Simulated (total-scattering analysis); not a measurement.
# Simulated diffraction from liquid Co₄₂Cr₃₀Fe₁₆Ni₁₂

The sample is liquid Co₄₂Cr₃₀Fe₁₆Ni₁₂ at 2320 K, 400 atoms in a periodic box. The method: classical molecular dynamics, 2NN MEAM potential (Wang, Kwon, Kim and Lee, npj Comput. Mater. 9, 60 (2023)). The density is 7.06 g/cm³. All curves are averages over 8.0 ps. How it was made: 400 atoms placed at random at 7.2 g/cm³, melted at 2940 K for 8 ps, cooled at 200 K/ps. Whether it lies above its melting point isn't tested.

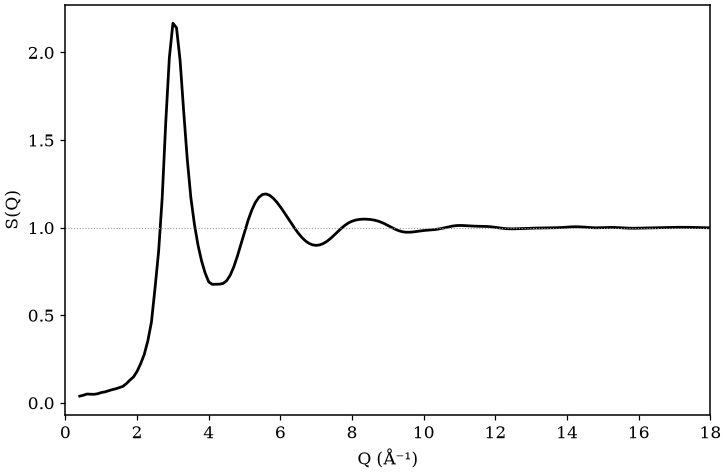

The highest peak, about 2.2, stands at 3.04 Å⁻¹. The neutron curve nearly falls on the X-ray one that is drawn, although some pairs have other weights for each. The nearest neighbours lie 2.43 Å apart, so the product of peak position and distance is 7.4. Close-packed liquid metals have 7.3 to 7.8. Another peak follows at 5.6 Å⁻¹.

Cost of the run (LAMMPS, dynamics of 31168 steps in all, Cr118Fe63Co170Ni49, 400 atoms): 2.7 min of wall time on 1 thread of AMD EPYC 9R45 (Zen 5), shared host.
